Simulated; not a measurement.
**H₂S (triplet): the correlation ladder at distance H1–H2 along a hydrogen transfer = 0.936 Å, cc-pVDZ**

How much of the correlation energy of H₂S (triplet) does each wave-function method recover here?

The runs use an electronic-structure code, Gaussian basis; cc-pVDZ, core rule «outside noble gas», up to 5 orbitals frozen.

The runs, in order: UHF; CCSD(T) on ROHF; CCSD(T) on UHF; BCCD(T) on ROHF; CISD; CCSDT(Q) on ROHF; CCSDT(Q) on UHF; CCSDTQ on ROHF; CCSDTQ on UHF; CASSCF and MRCISD+Q, 4 electrons in 4 orbitals; CASSCF and NEVPT2, 4 electrons in 4 orbitals; CASSCF and MRCISD+Q, 8 electrons in 6 orbitals; CASSCF and MRCISD+Q(relaxed), 8 electrons in 6 orbitals; CASSCF and NEVPT2, 8 electrons in 6 orbitals.

## 1. The geometry

The geometry derives from fragments relaxed apart (PBE0/def2-TZVP) and kept rigid, so it is no stationary point. A hydrogen atom is moved between rigid fragments.

3 atoms, charge 0, spin multiplicity 3.

Atoms are counted from 1 here; the program's logs count them from 0.

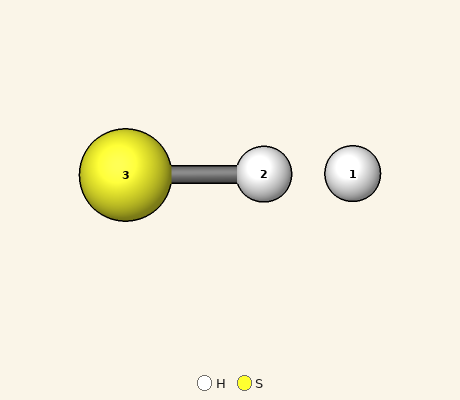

The structure; hydrogen white, sulfur yellow; atoms are numbered from 1 in the order of the file.

In the tables R marks a restricted open-shell determinant and U an unrestricted one; 'pair' is the active space of 4 electrons in 4 orbitals; 'valence' is the active space of 8 electrons in 6 orbitals; energies count from the table's Hartree-Fock row.

## 2. UHF

Input file in.yaml:

```yaml
crystal:
  periodic: [false, false, false]
  atoms:
    - {symbol: H, position_ang: [0.000000, 0.000000, -1.109333]}
    - {symbol: H, position_ang: [0.000000, 0.000000, -0.173333]}
    - {symbol: S, position_ang: [0.000000, 0.000000, 1.282667]}
basis:
  gaussian: {orbitals: cc-pVDZ}
magnetization: {spin_polarized: true, initial_magnetization: 2}
hamiltonian: {xc: hf}
output: {orbitals: {seedname: orbitals}}
```

Run with:

```console
$ dft run in.yaml --threads 1 --pin off --events-out ev --progress --plain --max-ram 4096MiB --backend cpu
```

The log of the run:

```text
Functional definition: HF
  name "HF"
  cite "Fock, Z. Phys. 61, 126 (1930) doi:10.1007/BF01340294"
  parent pbe
  exchange = exact_x
  correlation = 0
278 factors; integrals over basis functions are off by at most 1.3e-3 eV
mean field evaluation 1: about -10845.1486 eV, gradient 6.7e0 eV
mean field evaluation 2: about -10845.1632 eV, gradient 6.7e0 eV
mean field evaluation 4: about -10845.6814 eV, gradient 1.1e0 eV
mean field evaluation 8: about -10845.7055 eV, gradient 2.4e-3 eV
mean field evaluation 16: about -10845.1643 eV, gradient 6.7e0 eV
mean field -10845.70555013 eV, -398.5723274840 hartree, gradient 1.5e-5 eV, S^2 2.037810; 0 other end points of the search recorded, 0 dependent functions left out
reference -10845.70555013 eV, -398.5723274840 hartree; 10, 8 occupied and 18, 20 virtual orbitals, 278 factors
Total energy: -10845.70555013 eV, -398.5723274840 hartree
```

Wall time 0.21 s (1 thread of AMD EPYC 7R13, shared host).

From the report: ⟨S²⟩ of the determinant 2.038 (pure triplet: 2.00).

## 3. CCSD(T) on ROHF

in.yaml: that of step 2 with these lines changed.

```diff
@@ -8,4 +8,4 @@
   gaussian: {orbitals: cc-pVDZ}
-magnetization: {spin_polarized: true, initial_magnetization: 2}
-hamiltonian: {xc: hf}
-output: {orbitals: {seedname: orbitals}}
+magnetization: {spin_polarized: false, initial_magnetization: 2}
+correlation: {method: ccsd_t, electrons: outside_noble_gas}
+output: {forces: true}
```

The command is unchanged.

The log of the run (excerpt; [...] marks lines left out):

```text
Functional definition: HF
  name "HF"
  cite "Fock, Z. Phys. 61, 126 (1930) doi:10.1007/BF01340294"
  parent pbe
[...]
278 factors; integrals over basis functions are off by at most 1.3e-3 eV
[...]
mean field -10845.37212465 eV, -398.5600743235 hartree, gradient 1.3e-6 eV, S^2 2.000000; 5 other end points of the search recorded, 0 dependent functions left out
[...]
determinant -10845.37212465 eV, -398.5600743235 hartree, with singles and doubles -10849.72151010 eV, -398.7199112907 hartree
determinant -10843.97975179 eV, -398.5089055648 hartree, with singles and doubles -10848.17083802 eV, -398.6629251431 hartree
5 core orbitals not correlated: weight in the atoms' cores, before any rotation towards them, 1.000 or more for the frozen orbitals, at most 0.000 for the correlated occupied ones
reference -10845.37212465 eV, -398.5600743235 hartree; 5, 3 occupied and 18, 20 virtual orbitals, 278 factors
second order -3.52451953 eV of doubles, -0.18030203 eV of singles
cycle   1  -4.34943241 eV  change   -4.7e-5 eV  update   2.4e-4
[...]
cycle   6  -4.34942683 eV  change   -2.8e-6 eV  update   1.1e-6
perturbative correction -0.07942654 eV, -0.0029188714 hartree
[...]
Total energy: -10849.80097801 eV, -398.7228316828 hartree
Atom 0 at     0.000000     0.000000    -1.109333 Å, force     0.000000     0.000000    -0.080280 eV/Å
Atom 1 at     0.000000     0.000000    -0.173333 Å, force     0.000000    -0.000000    -2.110270 eV/Å
Atom 2 at     0.000000     0.000000     1.282667 Å, force     0.000000     0.000000     2.190550 eV/Å
Dipole moment:    -0.000000    -0.000000    -0.122524 e Å
```

It took 1.1 s on 1 thread of AMD EPYC 7R13, shared host.

From the report: correlation -4.4289 eV; T1 0.023; largest double amplitude 0.07.

## 4. CCSD(T) on UHF

in.yaml: that of step 3 with these lines changed.

```diff
@@ -8,3 +8,3 @@
   gaussian: {orbitals: cc-pVDZ}
-magnetization: {spin_polarized: false, initial_magnetization: 2}
+magnetization: {spin_polarized: true, initial_magnetization: 2}
 correlation: {method: ccsd_t, electrons: outside_noble_gas}
```

Same command.

The log of the run (excerpt; [...] marks lines left out):

```text
Functional definition: HF
  name "HF"
  cite "Fock, Z. Phys. 61, 126 (1930) doi:10.1007/BF01340294"
  parent pbe
[...]
278 factors; integrals over basis functions are off by at most 1.3e-3 eV
[...]
mean field -10845.70555013 eV, -398.5723274840 hartree, gradient 4.7e-6 eV, S^2 2.037810; 3 other end points of the search recorded, 0 dependent functions left out
determinant -10845.70555013 eV, -398.5723274840 hartree, with singles and doubles -10849.72717924 eV, -398.7201196280 hartree
determinant -10844.12785322 eV, -398.5143481920 hartree, with singles and doubles -10848.17463785 eV, -398.6630647842 hartree
5 core orbitals not correlated: weight in the atoms' cores, before any rotation towards them, 1.000 or more for the frozen orbitals, at most 0.000 for the correlated occupied ones
reference -10845.70555013 eV, -398.5723274840 hartree; 5, 3 occupied and 18, 20 virtual orbitals, 278 factors
second order -3.31933006 eV of doubles, -0.00000000 eV of singles
cycle   1  -4.02177428 eV  change   -1.5e-4 eV  update   4.4e-4
[...]
cycle   7  -4.02185868 eV  change   -6.8e-8 eV  update   5.1e-7
perturbative correction -0.07316242 eV, -0.0026886693 hartree
[...]
Total energy: -10849.80057123 eV, -398.7228167337 hartree
Atom 0 at     0.000000     0.000000    -1.109333 Å, force     0.000000    -0.000000    -0.081398 eV/Å
Atom 1 at     0.000000     0.000000    -0.173333 Å, force    -0.000000     0.000000    -2.104702 eV/Å
Atom 2 at     0.000000     0.000000     1.282667 Å, force    -0.000000    -0.000000     2.186100 eV/Å
Dipole moment:     0.000000    -0.000000    -0.122611 e Å
```

Run time: 1 s. Hardware: 1 thread of AMD EPYC 7R13, shared host.

From the report: ⟨S²⟩ of the determinant 2.038 (pure triplet: 2.00); correlation -4.0950 eV; T1 0.015; largest double amplitude 0.07.

## 5. BCCD(T) on ROHF

in.yaml: that of step 4 with these lines changed.

```diff
@@ -8,4 +8,3 @@
   gaussian: {orbitals: cc-pVDZ}
-magnetization: {spin_polarized: true, initial_magnetization: 2}
-correlation: {method: ccsd_t, electrons: outside_noble_gas}
-output: {forces: true}
+magnetization: {spin_polarized: false, initial_magnetization: 2}
+correlation: {method: bccd_t, electrons: outside_noble_gas}
```

The command is unchanged.

The log of the run (excerpt; [...] marks lines left out):

```text
Functional definition: HF
  name "HF"
  cite "Fock, Z. Phys. 61, 126 (1930) doi:10.1007/BF01340294"
  parent pbe
[...]
278 factors; integrals over basis functions are off by at most 1.3e-3 eV
[...]
mean field -10845.37212465 eV, -398.5600743235 hartree, gradient 1.3e-6 eV, S^2 2.000000; 5 other end points of the search recorded, 0 dependent functions left out
[...]
determinant -10845.37212465 eV, -398.5600743235 hartree, with singles and doubles -10849.72151010 eV, -398.7199112907 hartree
determinant -10843.97975179 eV, -398.5089055648 hartree, with singles and doubles -10848.17083802 eV, -398.6629251431 hartree
5 core orbitals not correlated: weight in the atoms' cores, before any rotation towards them, 1.000 or more for the frozen orbitals, at most 0.000 for the correlated occupied ones
reference -10845.37212465 eV, -398.5600743235 hartree; 5, 3 occupied and 18, 20 virtual orbitals, 278 factors
second order -3.52451953 eV of doubles, -0.18030203 eV of singles
cycle   1  -4.35619423 eV  change   -6.8e-3 eV  update   3.8e-3
[...]
cycle   8  -4.35286727 eV  change   -4.5e-6 eV  update   3.6e-6
perturbative correction -0.07569280 eV, -0.0027816592 hartree
Total energy: -10849.80068471 eV, -398.7228209042 hartree
```

Wall time 1 s (1 thread of AMD EPYC 7R13, shared host).

From the report: correlation -4.4286 eV; largest double amplitude 0.07.

## 6. CISD

in.yaml: that of step 5 with these lines changed.

```diff
@@ -9,2 +9,2 @@
 magnetization: {spin_polarized: false, initial_magnetization: 2}
-correlation: {method: bccd_t, electrons: outside_noble_gas}
+correlation: {active_space: {ras: {orbitals: [3, 2, 18], electrons: 8, max_holes: 2, max_particles: 2}, fixed_orbitals: true}}
```

The command is unchanged.

The log of the run:

```text
Functional definition: HF
  name "HF"
  cite "Fock, Z. Phys. 61, 126 (1930) doi:10.1007/BF01340294"
  parent pbe
  exchange = exact_x
  correlation = 0
278 factors; integrals over basis functions are off by at most 1.3e-3 eV
mean field evaluation 1: about -10845.0903 eV, gradient 6.8e0 eV
mean field evaluation 2: about -10845.1010 eV, gradient 6.7e0 eV
mean field evaluation 4: about -10845.3671 eV, gradient 5.9e-1 eV
mean field evaluation 8: about -10845.3721 eV, gradient 6.7e-3 eV
mean field evaluation 16: about -10845.3722 eV, gradient 3.5e-2 eV
mean field evaluation 32: about -10844.0776 eV, gradient 8.4e-1 eV
mean field -10845.37212465 eV, -398.5600743235 hartree, gradient 1.3e-6 eV, S^2 2.000000; 5 other end points of the search recorded, 0 dependent functions left out
reference -10845.37212465 eV, -398.5600743235 hartree; 10, 8 occupied and 18, 20 virtual orbitals, 278 factors
state -10849.54855493 eV, -398.7135553055 hartree
Total energy: -10849.54855493 eV, -398.7135553055 hartree
```

It took 0.76 s on 1 thread of AMD EPYC 7R13, shared host.

From the report: 7,214 determinants.

## 7. CCSDT(Q) on ROHF

in.yaml: that of step 6 with these lines changed.

```diff
@@ -9,2 +9,2 @@
 magnetization: {spin_polarized: false, initial_magnetization: 2}
-correlation: {active_space: {ras: {orbitals: [3, 2, 18], electrons: 8, max_holes: 2, max_particles: 2}, fixed_orbitals: true}}
+correlation: {method: ccsdt_q, electrons: outside_noble_gas}
```

Launched as before.

The log of the run (excerpt; [...] marks lines left out):

```text
Functional definition: HF
  name "HF"
  cite "Fock, Z. Phys. 61, 126 (1930) doi:10.1007/BF01340294"
  parent pbe
[...]
477 factors; integrals over basis functions are off by at most 1.9e-7 eV
[...]
mean field -10845.37213388 eV, -398.5600746628 hartree, gradient 1.3e-6 eV, S^2 2.000000; 5 other end points of the search recorded, 0 dependent functions left out
[...]
determinant -10845.37213388 eV, -398.5600746628 hartree, with singles and doubles -10849.72152729 eV, -398.7199119224 hartree
determinant -10843.97976454 eV, -398.5089060335 hartree, with singles and doubles -10848.17085085 eV, -398.6629256145 hartree
5 core orbitals not correlated: weight in the atoms' cores, before any rotation towards them, 1.000 or more for the frozen orbitals, at most 0.000 for the correlated occupied ones
reference -10845.37213388 eV, -398.5600746628 hartree; 5, 3 occupied and 18, 20 virtual orbitals, 477 factors
second order -3.52453531 eV of doubles, -0.18030207 eV of singles
cycle   1  -4.19202516 eV  change   -4.8e-1 eV  update   5.1e-2
[...]
cycle  13  -4.44226828 eV  change   -5.2e-7 eV  update   4.3e-7
perturbative correction -0.00524188 eV, -0.0001926357 hartree
Total energy: -10849.81964404 eV, -398.7235176466 hartree
```

Wall time 5.5 s (1 thread of AMD EPYC 7R13, shared host).

From the report: correlation -4.4475 eV; T1 0.023; largest double amplitude 0.08.

## 8. CCSDT(Q) on UHF

in.yaml: that of step 7 with these lines changed.

```diff
@@ -8,3 +8,3 @@
   gaussian: {orbitals: cc-pVDZ}
-magnetization: {spin_polarized: false, initial_magnetization: 2}
+magnetization: {spin_polarized: true, initial_magnetization: 2}
 correlation: {method: ccsdt_q, electrons: outside_noble_gas}
```

The command is unchanged.

The log of the run (excerpt; [...] marks lines left out):

```text
Functional definition: HF
  name "HF"
  cite "Fock, Z. Phys. 61, 126 (1930) doi:10.1007/BF01340294"
  parent pbe
[...]
477 factors; integrals over basis functions are off by at most 1.9e-7 eV
[...]
mean field -10845.70555954 eV, -398.5723278298 hartree, gradient 4.7e-6 eV, S^2 2.037810; 3 other end points of the search recorded, 0 dependent functions left out
determinant -10845.70555954 eV, -398.5723278298 hartree, with singles and doubles -10849.72719654 eV, -398.7201202635 hartree
determinant -10844.12786715 eV, -398.5143487038 hartree, with singles and doubles -10848.17465114 eV, -398.6630652727 hartree
5 core orbitals not correlated: weight in the atoms' cores, before any rotation towards them, 1.000 or more for the frozen orbitals, at most 0.000 for the correlated occupied ones
reference -10845.70555954 eV, -398.5723278298 hartree; 5, 3 occupied and 18, 20 virtual orbitals, 477 factors
second order -3.31934468 eV of doubles, -0.00000000 eV of singles
cycle   1  -3.81967637 eV  change   -5.0e-1 eV  update   5.4e-2
[...]
cycle  13  -4.10932482 eV  change    2.2e-8 eV  update   8.4e-7
perturbative correction -0.00493948 eV, -0.0001815226 hartree
Total energy: -10849.81982384 eV, -398.7235242542 hartree
```

Wall time 4.4 s (1 thread of AMD EPYC 7R13, shared host).

From the report: ⟨S²⟩ of the determinant 2.038 (pure triplet: 2.00); correlation -4.1143 eV; T1 0.015; largest double amplitude 0.07.

## 9. CCSDTQ on ROHF

in.yaml: that of step 8 with these lines changed.

```diff
@@ -8,3 +8,3 @@
   gaussian: {orbitals: cc-pVDZ}
-magnetization: {spin_polarized: true, initial_magnetization: 2}
-correlation: {method: ccsdt_q, electrons: outside_noble_gas}
+magnetization: {spin_polarized: false, initial_magnetization: 2}
+correlation: {method: ccsdtq, electrons: outside_noble_gas}
```

Run with:

```console
$ dft run in.yaml --threads 2 --pin off --events-out ev --progress --plain --max-ram 24576MiB --backend cuda --devices 0, --max-vram 18GiB
```

The log of the run (excerpt; [...] marks lines left out):

```text
Functional definition: HF
  name "HF"
  cite "Fock, Z. Phys. 61, 126 (1930) doi:10.1007/BF01340294"
  parent pbe
[...]
477 factors; integrals over basis functions are off by at most 1.9e-7 eV
[...]
mean field -10845.37213388 eV, -398.5600746628 hartree, gradient 1.3e-6 eV, S^2 2.000000; 5 other end points of the search recorded, 0 dependent functions left out
[...]
determinant -10845.37213388 eV, -398.5600746628 hartree, with singles and doubles -10849.72152677 eV, -398.7199119035 hartree
determinant -10843.97976454 eV, -398.5089060335 hartree, with singles and doubles -10848.17085027 eV, -398.6629255933 hartree
5 core orbitals not correlated: weight in the atoms' cores, before any rotation towards them, 1.000 or more for the frozen orbitals, at most 0.000 for the correlated occupied ones
reference -10845.37213388 eV, -398.5600746628 hartree; 5, 3 occupied and 18, 20 virtual orbitals, 477 factors
second order -3.52453531 eV of doubles, -0.18030207 eV of singles
cycle   1  -4.19202635 eV  change   -4.8e-1 eV  update   5.1e-2
[...]
cycle  13  -4.44806393 eV  change   -7.0e-7 eV  update   8.8e-7
Total energy: -10849.82019781 eV, -398.7235379973 hartree
```

Wall time 19 s (1 × H100 (card shared with other runs) with 2 threads of AMD EPYC 7R13, shared host); peak host memory 0.82 GiB.

From the report: correlation -4.4481 eV; T1 0.023; largest double amplitude 0.08.

## 10. CCSDTQ on UHF

in.yaml: that of step 9 with these lines changed.

```diff
@@ -8,3 +8,3 @@
   gaussian: {orbitals: cc-pVDZ}
-magnetization: {spin_polarized: false, initial_magnetization: 2}
+magnetization: {spin_polarized: true, initial_magnetization: 2}
 correlation: {method: ccsdtq, electrons: outside_noble_gas}
```

Same command.

The log of the run (excerpt; [...] marks lines left out):

```text
Functional definition: HF
  name "HF"
  cite "Fock, Z. Phys. 61, 126 (1930) doi:10.1007/BF01340294"
  parent pbe
[...]
477 factors; integrals over basis functions are off by at most 1.9e-7 eV
[...]
mean field -10845.70555954 eV, -398.5723278298 hartree, gradient 4.7e-6 eV, S^2 2.037810; 3 other end points of the search recorded, 0 dependent functions left out
determinant -10845.70555954 eV, -398.5723278298 hartree, with singles and doubles -10849.72719565 eV, -398.7201202311 hartree
determinant -10844.12786715 eV, -398.5143487038 hartree, with singles and doubles -10848.17465046 eV, -398.6630652475 hartree
5 core orbitals not correlated: weight in the atoms' cores, before any rotation towards them, 1.000 or more for the frozen orbitals, at most 0.000 for the correlated occupied ones
reference -10845.70555954 eV, -398.5723278298 hartree; 5, 3 occupied and 18, 20 virtual orbitals, 477 factors
second order -3.31934468 eV of doubles, -0.00000000 eV of singles
cycle   1  -3.81967745 eV  change   -5.0e-1 eV  update   5.4e-2
[...]
cycle  14  -4.11487982 eV  change   -6.1e-8 eV  update   6.2e-7
Total energy: -10849.82043936 eV, -398.7235468739 hartree
```

Wall time 15 s (1 × H100 (card shared with other runs) with 2 threads of AMD EPYC 7R13, shared host); peak host memory 0.82 GiB.

From the report: ⟨S²⟩ of the determinant 2.038 (pure triplet: 2.00); correlation -4.1149 eV; T1 0.015; largest double amplitude 0.07.

## 11. CASSCF and MRCISD+Q, 4 electrons in 4 orbitals

in.yaml: that of step 10 with these lines changed.

```diff
@@ -8,3 +8,3 @@
   gaussian: {orbitals: cc-pVDZ}
-magnetization: {spin_polarized: true, initial_magnetization: 2}
-correlation: {method: ccsdtq, electrons: outside_noble_gas}
+magnetization: {spin_polarized: false, initial_magnetization: 2}
+correlation: {method: fic_mrcisd_q, electrons: outside_noble_gas, active_space: {window: {electrons: 4, orbitals: 4}}}
```

Run with:

```console
$ dft run in.yaml --threads 1 --pin off --events-out ev --progress --plain --max-ram 4096MiB --backend cpu
```

The log of the run (excerpt; [...] marks lines left out):

```text
Functional definition: HF
  name "HF"
  cite "Fock, Z. Phys. 61, 126 (1930) doi:10.1007/BF01340294"
  parent pbe
[...]
278 factors; integrals over basis functions are off by at most 1.3e-3 eV
[...]
mean field -10845.37212465 eV, -398.5600743235 hartree, gradient 1.3e-6 eV, S^2 2.000000; 5 other end points of the search recorded, 0 dependent functions left out
reference -10845.37212465 eV, -398.5600743235 hartree; 10, 8 occupied and 18, 20 virtual orbitals, 278 factors
state -10846.08421586 eV, -398.5862431929 hartree
contracted CI cycle   1: correlation 0.00000000 eV, 0.0000000000 hartree, residual 1.47e1 eV
contracted CI cycle   2: correlation -3.43883311 eV, -0.1263747860 hartree, residual 2.24e0 eV
contracted CI cycle   3: correlation -3.52088454 eV, -0.1293901205 hartree, residual 5.26e-1 eV
contracted CI cycle   4: correlation -3.52548532 eV, -0.1295591957 hartree, residual 1.39e-1 eV
[...]
contracted CI cycle   5: correlation -3.95787211 eV, -0.1454491175 hartree, residual 5.82e-2 eV
contracted CI cycle   6: correlation -3.95795142 eV, -0.1454520318 hartree, residual 2.44e-2 eV
contracted CI cycle   7: correlation -3.95796606 eV, -0.1454525700 hartree, residual 9.43e-3 eV
contracted CI cycle   8: correlation -3.95796775 eV, -0.1454526322 hartree, residual 2.74e-3 eV
contracted CI cycle   9: correlation -3.95796788 eV, -0.1454526369 hartree, residual 7.95e-4 eV
state -10845.57554265 eV, -398.5675497972 hartree; corrected -10849.83109151 eV, -398.7239383333 hartree
state -10845.57554265 eV, -398.5675497972 hartree; corrected -10849.83109151 eV, -398.7239383333 hartree
the orbitals are reached from a further start. From the first start the search ends at -10846.08420979 eV, -398.5862429699 hartree
WARN: the results are in doubt because another end's mean lies 0.509 eV lower, and its corrected mean 0.001 eV higher
Total energy: -10849.83109151 eV, -398.7239383333 hartree
In doubt: another end's mean lies 0.509 eV lower, and its corrected mean 0.001 eV higher
```

It took 2.4 s on 1 thread of AMD EPYC 7R13, shared host.

From the report: 36 determinants; active occupations 1.99, 1.00, 1.00, 0.01. Mind the lines of doubt at the end of the log.

## 12. CASSCF and NEVPT2, 4 electrons in 4 orbitals

in.yaml: that of step 11 with these lines changed.

```diff
@@ -9,2 +9,2 @@
 magnetization: {spin_polarized: false, initial_magnetization: 2}
-correlation: {method: fic_mrcisd_q, electrons: outside_noble_gas, active_space: {window: {electrons: 4, orbitals: 4}}}
+correlation: {method: sc_nevpt2, electrons: outside_noble_gas, active_space: {window: {electrons: 4, orbitals: 4}}}
```

Launched as before.

The log of the run (excerpt; [...] marks lines left out):

```text
Functional definition: HF
  name "HF"
  cite "Fock, Z. Phys. 61, 126 (1930) doi:10.1007/BF01340294"
  parent pbe
[...]
278 factors; integrals over basis functions are off by at most 1.3e-3 eV
[...]
mean field -10845.37212465 eV, -398.5600743235 hartree, gradient 1.3e-6 eV, S^2 2.000000; 5 other end points of the search recorded, 0 dependent functions left out
reference -10845.37212465 eV, -398.5600743235 hartree; 10, 8 occupied and 18, 20 virtual orbitals, 278 factors
state -10846.08421586 eV, -398.5862431929 hartree
state -10846.08421586 eV, -398.5862431929 hartree; corrected -10849.14544355 eV, -398.6987412354 hartree
state -10845.57554265 eV, -398.5675497972 hartree
state -10845.57554265 eV, -398.5675497972 hartree; corrected -10849.06787646 eV, -398.6958906977 hartree
state -10846.08421586 eV, -398.5862431929 hartree; corrected -10849.14544355 eV, -398.6987412354 hartree
Total energy: -10849.14544355 eV, -398.6987412354 hartree
```

Run time: 1.2 s. Hardware: 1 thread of AMD EPYC 7R13, shared host.

From the report: 18 determinants; active occupations 1.97, 1.00, 1.00, 0.03.

[end of part 1 of 2]
